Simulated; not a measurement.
# LiCl (Fm-3m): phonons and vibrational spectra

How does LiCl (Fm-3m) vibrate, and is this structure a minimum?

Method: DFT PBE, scalar-relativistic, plane waves, PAW.

The database entry behind the starting cell differs from later determinations by our own check (0.1 to 0.3 % short, probably kX units), so it need not match the best structure at ambient conditions.

### 1. Starting point

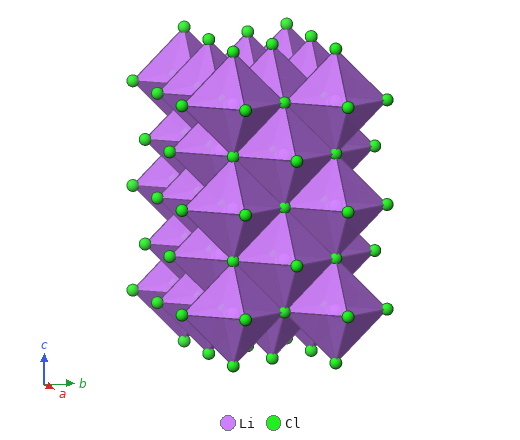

Start, viewed slightly off an axis; lithium purple, chlorine green. 2×1×2 cells are drawn. This picture shows the conventional cell, with its axes. Some periodic images of atoms are drawn too.

### 2. Relaxation

The cell and atoms are relaxed, since residual forces and stress would shift the frequencies.

The input, input.yaml:

```yaml
crystal:
  lattice:
    - [0.0, 2.56477, 2.56477]
    - [2.56477, 0.0, 2.56477]
    - [2.56477, 2.56477, 0.0]
  atoms:
    - { symbol: Li, position: [0.0, 0.0, 0.0] }
    - { symbol: Cl, position: [0.5, 0.5, 0.5] }
kpoints:
  mp_grid: { grid: [8, 8, 8] }
hamiltonian:
  xc: pbe
scf:
  occupations: { method: gaussian, width: 0.02 }
output:
  forces: true
  stress: true
  eigenvalues: true
relax:
  adjacent_minimum: "off"
  f_tol: 0.005
  max_steps: 80
  cell: { stress_tol: 0.05 }
```

Command:

```bash
$ dft run input.yaml --threads 4 --pin off --max-ram 7168MiB --backend cpu --events-out ev --progress --plain --runs-dir out
```

Numbers of over 12 decimals in the logs are rounded to 6 here.

What it wrote:

```text
Engine: dft, aarch64-unknown-linux-gnu
Pseudopotentials: kind: paw
Pseudopotential: Li, paw, valence charge 3, recommended cutoff 420 eV (normal), Li.paw
Pseudopotential: Cl, paw, valence charge 7, recommended cutoff 420 eV (normal), Cl.paw
Functional definition: PBE
  parameter kappa = 0.804
  parameter beta = 0.066725
  exchange = pbe_x(kappa = kappa, mu = beta*pi^2/3)
  correlation = pbe_c(beta = beta)
Crystal: 2 atoms, lattice volume = 33.742 Å³
Basis set: ecut = 420 eV, 645 PW (Γ), exchange–correlation on 50×50×50 points (8 copies of the dense FFT grid, shifted against one another)
Bands: 9, of which v1, the nominal top of the filled ones, is band 5 counted from 1 (4 counted from 0)
Symmetry: 48 space group operations
Space group: Fm-3m (ITA 225), of the structure as read, at distance tolerance 3.2e-5 Å
k-points: 29 of 512
Non-local potential: Li, projectors of the file, l = 0: 3, l = 1: 2, l = 2: 1
Non-local potential: Cl, projectors of the file, l = 0: 2, l = 1: 2, l = 2: 2
PAW form: soft (Blöchl's): semilocal exchange-correlation on the pseudo side does not see the compensation charge
PAW one-centre angular grid: Li, 110 points (default); XC on 64 Gauss nodes
PAW one-centre angular grid: Cl, 110 points (default); XC on 64 Gauss nodes
Initial density: superposition of atomic densities (neutral atoms: chi_scale 0, normalization atom), corrected by the library's trained network
Initial wavefunctions: pseudopotential atomic-orbital guess
Functional: x = pbe(κ = 0.804, μ = 0.219515), c = pbe(β = 0.066725)
SCF iter   1: F=—  HF=-1287.833538 eV  |F-HF|=—  |Δ(HF+E_count)|=         —  Δρ=2.60e-4  dr2=2.32e-5  ethr=1.77e-3  ⟨swp⟩=7.3  Hψ=1867  notcnv=0
preconditioner: auto → none  [insulator: Δε(μ)=6.333 eV  Ē_g=14.122 eV  σ=0.020 eV  W_gap=1.00  n_scr=8 (ndim 8)  ℏωp=18.1 eV  f_vac=0.000  D(μ)=0.00/eV (n_scr^D=0)  ε∞_Penn≈2.6]
SCF iter   2: F=—  HF=-1287.833412 eV  |F-HF|=—  |Δ(HF+E_count)|=   1.25e-4  Δρ=2.65e-4  dr2=3.61e-5  ethr=2.32e-7  ⟨swp⟩=2.6  Hψ=699  notcnv=0
SCF iter   3: F=—  HF=-1287.833396 eV  |F-HF|=—  |Δ(HF+E_count)|=   1.69e-5  Δρ=1.26e-4  dr2=7.46e-6  ethr=2.32e-7  ⟨swp⟩=2.4  Hψ=367  notcnv=0
SCF iter   4: F=—  HF=-1287.833390 eV  |F-HF|=—  |Δ(HF+E_count)|=   5.51e-6  Δρ=6.30e-5  dr2=1.86e-6  ethr=7.46e-8  ⟨swp⟩=2.0  Hψ=377  notcnv=0
SCF iter   5: F=—  HF=-1287.833390 eV  |F-HF|=—  |Δ(HF+E_count)|=   5.83e-7  Δρ=2.41e-5  dr2=2.84e-7  ethr=1.86e-8  ⟨swp⟩=2.0  Hψ=351  notcnv=0
SCF iter   6: F=-1287.833389 eV  HF=-1287.833389 eV  |F-HF|=1.48e-8  |Δ(HF+E_count)|=   9.27e-8  Δρ=6.36e-6  dr2=2.08e-8  ethr=1.00e-9  ⟨swp⟩=4.0  Hψ=725  notcnv=0
SCF 1 converged in 6 iterations: F = -1287.833389 eV  dr2 = 2.08e-8
  greatest PAW one-centre occupation: 1.000 electrons in one spin orbital (limit 2), on the Li atom at site 0 (counted from 0), in its partial waves of l = 0
relax step   1: F+E_penalty+E_count = -1287.83338941 eV  Δ(F+E_penalty+E_count) = +0.000e0 eV  max|allowed force component| = 5.875e-30 eV/Å  Δτ_max = 0.0000 Å  P = +0.397 GPa  Ω = 33.742 Å³  (6 SCF iters, dr2 threshold 1.00e-7 eV, accepted)
Crystal: 2 atoms, lattice volume = 34.019 Å³
Initial density: handed on by an earlier stage of this run
Initial wavefunctions: those handed on with the density
iter 1 solved again at ethr=1.47e-7 eV; its pass at ethr=3.10e-3 eV (dr2=1.47e-5 eV) is discarded
SCF iter   1: F=—  HF=-1287.833892 eV  |F-HF|=—  |Δ(HF+E_count)|=         —  Δρ=1.76e-4  dr2=1.48e-5  ethr=1.47e-7  ⟨swp⟩=2.1  Hψ=2133  notcnv=0
preconditioner: auto → none  [insulator: Δε(μ)=6.286 eV  Ē_g=14.082 eV  σ=0.020 eV  W_gap=1.00  n_scr=8 (ndim 8)  ℏωp=18.0 eV  f_vac=0.000  D(μ)=0.00/eV (n_scr^D=0)  ε∞_Penn≈2.6]
SCF iter   2: F=—  HF=-1287.833839 eV  |F-HF|=—  |Δ(HF+E_count)|=   5.36e-5  Δρ=8.48e-5  dr2=2.81e-6  ethr=1.47e-7  ⟨swp⟩=2.0  Hψ=398  notcnv=0
SCF iter   3: F=-1287.833837 eV  HF=-1287.833838 eV  |F-HF|=7.94e-8  |Δ(HF+E_count)|=   1.07e-6  Δρ=2.03e-5  dr2=1.64e-7  ethr=2.00e-9  ⟨swp⟩=2.9  Hψ=955  notcnv=0
SCF 2 converged in 3 iterations: F = -1287.833837 eV  dr2 = 1.64e-7
relax step   2: F+E_penalty+E_count = -1287.83383750 eV  Δ(F+E_penalty+E_count) = -4.481e-4 eV  max|allowed force component| = 1.381e-30 eV/Å  Δτ_max = 0.0000 Å  P = +0.129 GPa  Ω = 34.019 Å³  energy of the carried Pulay correction = -4.614e-6 eV  (3 SCF iters, dr2 threshold 2.00e-7 eV, accepted)
Crystal: 2 atoms, lattice volume = 34.153 Å³
iter 1 solved again at ethr=4.85e-8 eV; its pass at ethr=3.10e-3 eV (dr2=4.85e-6 eV) is discarded
SCF iter   1: F=—  HF=-1287.833939 eV  |F-HF|=—  |Δ(HF+E_count)|=         —  Δρ=1.01e-4  dr2=4.89e-6  ethr=4.85e-8  ⟨swp⟩=2.2  Hψ=2080  notcnv=0
preconditioner: auto → none  [insulator: Δε(μ)=6.262 eV  Ē_g=14.061 eV  σ=0.020 eV  W_gap=1.00  n_scr=8 (ndim 8)  ℏωp=18.0 eV  f_vac=0.000  D(μ)=0.00/eV (n_scr^D=0)  ε∞_Penn≈2.6]
SCF iter   2: F=—  HF=-1287.833890 eV  |F-HF|=—  |Δ(HF+E_count)|=   4.90e-5  Δρ=4.81e-5  dr2=9.04e-7  ethr=4.85e-8  ⟨swp⟩=2.2  Hψ=403  notcnv=0
SCF iter   3: F=—  HF=-1287.833890 eV  |F-HF|=—  |Δ(HF+E_count)|=   2.43e-7  Δρ=1.24e-5  dr2=5.85e-8  ethr=9.04e-9  ⟨swp⟩=2.0  Hψ=405  notcnv=0
SCF iter   4: F=-1287.833890 eV  HF=-1287.833890 eV  |F-HF|=1.37e-9  |Δ(HF+E_count)|=   1.98e-9  Δρ=1.96e-6  dr2=9.42e-10  ethr=4.14e-10  ⟨swp⟩=4.6  Hψ=1016  notcnv=0
SCF 3 converged in 4 iterations: F = -1287.833890 eV  dr2 = 9.42e-10
relax step   3: F+E_penalty+E_count = -1287.83388984 eV  Δ(F+E_penalty+E_count) = -5.234e-5 eV  max|allowed force component| = 2.942e-30 eV/Å  Δτ_max = 0.0000 Å  P = +0.002 GPa  Ω = 34.153 Å³  energy of the carried Pulay correction = -6.835e-6 eV  (4 SCF iters, dr2 threshold 4.14e-8 eV, accepted)
Initial wavefunctions: pseudopotential atomic-orbital guess (no wavefunctions were taken with the density)
iter 1 solved again at ethr=1.95e-5 eV; its pass at ethr=3.10e-3 eV (dr2=1.95e-3 eV) is discarded
SCF iter   1: F=—  HF=-1287.833915 eV  |F-HF|=—  |Δ(HF+E_count)|=         —  Δρ=5.64e-5  dr2=2.49e-8  ethr=1.95e-5  ⟨swp⟩=2.1  Hψ=2347  notcnv=0
eigensolver tolerance schedule: the retry pair's looser diagonalisation over-reported the residual by 78147.50 of it (diagonalisation noise at an unbounded share of the residual, at the tolerance the schedule requests for it); recorded, not acted on — ethr = c·dr2/N_el stays at c = 1.0e-1
preconditioner: auto → none  [insulator: Δε(μ)=6.260 eV  Ē_g=14.059 eV  σ=0.020 eV  W_gap=1.00  n_scr=8 (ndim 8)  ℏωp=18.0 eV  f_vac=0.000  D(μ)=0.00/eV (n_scr^D=0)  ε∞_Penn≈2.6]
SCF iter   2: F=—  HF=-1287.833890 eV  |F-HF|=—  |Δ(HF+E_count)|=   2.51e-5  Δρ=2.82e-5  dr2=7.19e-9  ethr=2.49e-10  ⟨swp⟩=3.7  Hψ=558  notcnv=0
SCF iter   3: F=—  HF=-1287.833896 eV  |F-HF|=—  |Δ(HF+E_count)|=   5.80e-6  Δρ=5.23e-6  dr2=1.69e-9  ethr=7.19e-11  ⟨swp⟩=2.0  Hψ=406  notcnv=0
SCF iter   4: F=—  HF=-1287.833896 eV  |F-HF|=—  |Δ(HF+E_count)|=   1.81e-7  Δρ=6.29e-7  dr2=3.02e-11  ethr=1.69e-11  ⟨swp⟩=2.0  Hψ=349  notcnv=0
SCF iter   5: F=-1287.833896 eV  HF=-1287.833896 eV  |F-HF|=1.52e-11  |Δ(HF+E_count)|=   1.34e-9  Δρ=2.14e-7  dr2=4.22e-12  ethr=1.00e-12  ⟨swp⟩=5.0  Hψ=899  notcnv=0
SCF 4 converged in 5 iterations: F = -1287.833896 eV  dr2 = 4.22e-12
relax step   4: F+E_penalty+E_count = -1287.83389627 eV  Δ(F+E_penalty+E_count) = -6.428e-6 eV  max|allowed force component| = 1.381e-30 eV/Å  Δτ_max = 0.0000 Å  P = +0.003 GPa  Ω = 34.153 Å³  stress off target by 2.55e-3 GPa  SCF on the basis re-selected at this cell (its energy is not comparable with the rows above)  (5 SCF iters)
basis re-selected at this cell: Δ(F+E_penalty+E_count) = -6.428e-6 eV, ΔP = +0.000 GPa vs the last step (what re-selecting the basis moved, of the pressure what is left beyond the Pulay correction that the steps carried, after the strain that the cell walked since its last selection, with what the two solves' SCF thresholds leave and, on support functions, any second-order correction that the steps lacked; it is no m [...]
SCF converged after 5 iterations
Free energy (F): -1287.833896 eV
Harris-Foulkes:  -1287.833896 eV  (|F-HF|=1.52e-11)
Internal energy: -1287.833896 eV  (E = F + TS)
E sigma→0 (E₀):  -1287.833896 eV
Fermi energy:    4.730949 eV
--- Per-component energies (eV) ---
  E_band       = -104.124194
  E_kinetic    = 183.612767
  E_local      = -327.467594  (includes V_loc(G=0)·N_el)
  E_nonlocal   = -4.753206
  E_hartree    = 95.540416
  E_xc         = -118.617326
  E_vxc        = -136.855494  (∫ρ·V_xc dr)
  E_paw        = -680.420897  (= ΣΔE_a)
  E_vpaw       = -9.741610  (= ΣTr[D̂ρ^β])
  E_aug_tail   = 0.000097  (compensation charges beyond the density's cutoff)
  E_ewald      = -435.728154
  E_smearing   = -0.000000  (= −TS)
  E_closure    = 0.000000  (closes the sum)
  Σ components = -1287.833896   (vs F -1287.833896, Δ=0.00e0)
--- Forces (eV/Å), atoms counted from 1 ---
  atom   1  Li    -0.00000000     0.00000000    -0.00000000
  atom   2  Cl     0.00000000    -0.00000000     0.00000000
  max |Σ_I F_I| component: 2.50e-30 eV/Å
--- Stress (GPa, compression-positive) ---
        0.002549      -0.000000      -0.000000
       -0.000000       0.002549      -0.000000
       -0.000000      -0.000000       0.002549
  P = ⅓ Tr σ = 0.0025 GPa (0.025 kbar)
--- Band table (eV; the first three rows and the last of 29) ---
  k-point 0: bands = ["-41.9251", "-11.7541", "1.6012", "1.6012", "1.6012", "7.8606", "13.3838", "13.3838", "13.3838"]
  k-point 1: bands = ["-41.9247", "-11.6805", "1.0835", "1.5611", "1.5611", "8.3221", "12.6440", "13.3007", "13.3007"]
  k-point 2: bands = ["-41.9238", "-11.4933", "0.0472", "1.4693", "1.4693", "8.7685", "12.1968", "12.1968", "12.4757"]
  k-point 28: bands = ["-41.9217", "-10.9730", "-0.4744", "-0.4744", "0.5610", "11.0385", "11.6713", "11.9493", "11.9493"]
--- Relaxed structure (3 steps of the walk, 3 accepted, 1 SCFs on fresh bases) ---
  F+E_penalty+E_count = -1287.83389627 eV   max|allowed force component| = 1.381e-30 eV/Å   (the final SCF, on the basis selected at the relaxed cell)
  cell:  # Å, volume = 34.1531 Å³
    - [0, 2.575136, 2.575136]
    - [2.575136, 0, 2.575136]
    - [2.575136, 2.575136, 0]
  atoms:
    - { symbol: Li, position: [0, 0, 0] }
    - { symbol: Cl, position: [0.5, 0.5, 0.5] }
```

Run time: 1 s. Hardware: 4 threads of Arm Neoverse V1, shared host; peak memory 0.28 GiB.

The steps of the relaxation:

```
step  energy less that of the first step (eV)  largest force component (eV/Å)  pressure (GPa)  volume (Å³)
   1                                   0.0000                          0.0000            0.40        33.74
   2                                  -0.0004                          0.0000            0.13        34.02
   3                                  -0.0005                          0.0000            0.00        34.15
  4*                                  -0.0005                          0.0000            0.00        34.15
```

Relaxation steps marked * repeat the geometry before them on a plane-wave basis chosen anew for their cell, so energy and pressure can jump there.

The run keeps the 48 symmetry operations that it works with, so distortions that break them were not tested.

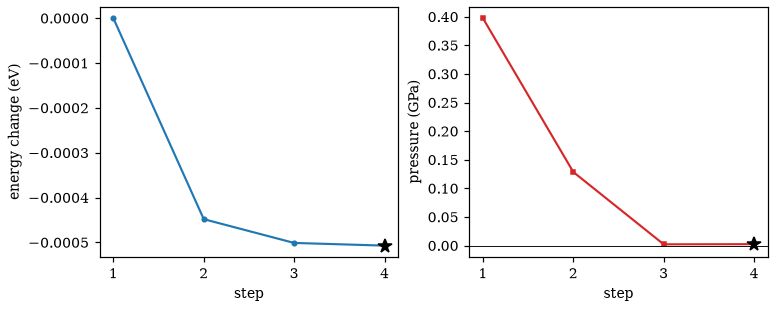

Energy and pressure along the relaxation. Stars mark steps on a basis chosen anew.

```
conventional cell, symmetrised  before  after  change
                         a (Å)   5.130  5.150  +0.4 %
                         b (Å)   5.130  5.150  +0.4 %
                         c (Å)   5.130  5.150  +0.4 %
              volume (Å³/atom)   16.87  17.08  +1.2 %
```

Final coordinates:

```xyz
2
Lattice="0.0000 2.5751 2.5751 2.5751 0.0000 2.5751 2.5751 2.5751 0.0000" Properties=species:S:1:pos:R:3 pbc="T T T"
Li    0.0000    0.0000    0.0000
Cl    2.5751    2.5751    2.5751
```

This step gave:

| Quantity | Value |
| --- | --- |
| pressure | 0.002549 GPa |
| gap on the k-mesh | 6.259 eV |
| volume per atom | 17.08 Å³ |
| direct gap on mesh | 6.259 eV |

In this step the volume went from 16.87 to 17.08 Å³/atom.

### 3. Relaxing to small forces for the phonons

Phonons need a cell at rest on their own settings, so the relaxation is repeated with tight tolerances on forces and stress, using the mesh and the filling of the phonon run that follows.

input.yaml, the sections that differ from step 2:

```yaml
crystal:
  lattice:
    - [0.0, 2.5751358477, 2.5751358477]
    - [2.5751358477, 0.0, 2.5751358477]
    - [2.5751358477, 2.5751358477, 0.0]
  atoms:
    - { symbol: Li, position: [0.0, 0.0, 0.0] }
    - { symbol: Cl, position: [0.5, 0.5, 0.5] }
scf:
  occupations: { method: fixed }
relax:
  adjacent_minimum: "off"
  f_tol: 0.001
  max_steps: 60
  cell: { stress_tol: 0.01 }
# kpoints, hamiltonian, output: as in step 2
```

What it wrote:

```text
[...]
Crystal: 2 atoms, lattice volume = 34.153 Å³
Basis set: ecut = 420 eV, 645 PW (Γ), exchange–correlation on 50×50×50 points (8 copies of the dense FFT grid, shifted against one another)
Bands: 9, of which v1, the nominal top of the filled ones, is band 5 counted from 1 (4 counted from 0)
Symmetry: 48 space group operations
[...]
k-points: 29 of 512
[...]
P = ⅓ Tr σ = 0.0025 GPa (0.025 kbar)
--- Band table (eV; the first three rows and the last of 29) ---
[...]
--- Relaxed structure (1 steps of the walk, 1 accepted, 1 SCFs on fresh bases) ---
[...]
cell:  # Å, volume = 34.1531 Å³
    - [0.0, 2.5751358477, 2.5751358477]
    - [2.5751358477, 0.0, 2.5751358477]
    - [2.5751358477, 2.5751358477, 0.0]
  atoms:
    - { symbol: Li, position: [0.0, 0.0, 0.0] }
    - { symbol: Cl, position: [0.500000, 0.500000, 0.500000] }
[key lines of the parts left out:]
SCF converged after 9 iterations
Free energy (F): -1287.833896 eV
Fermi energy:    1.601200 eV
```

Wall time 0.64 s (4 threads); peak memory 0.28 GiB.

Little changed from the start: no atom moved by 0.005 Å and no cell edge by 0.1 %.

This step gave:

```
pressure : 0.002546 GPa
```

The forces vanish by symmetry and the pressure is 0.003 GPa, within the tolerances set. The cell now holds 17.08 Å³/atom.

(Part 1 of 2 ends here.)

[Logs are printed without paths, hosts, clocks, repeated set-up lines and the standing remarks that a program may print on its own settings, such as how far it seeks lower states.]

[Hosts, paths, dates, database ids (printed as entryN), source tags and the programs' standing remarks are cut or masked in the printed files.]
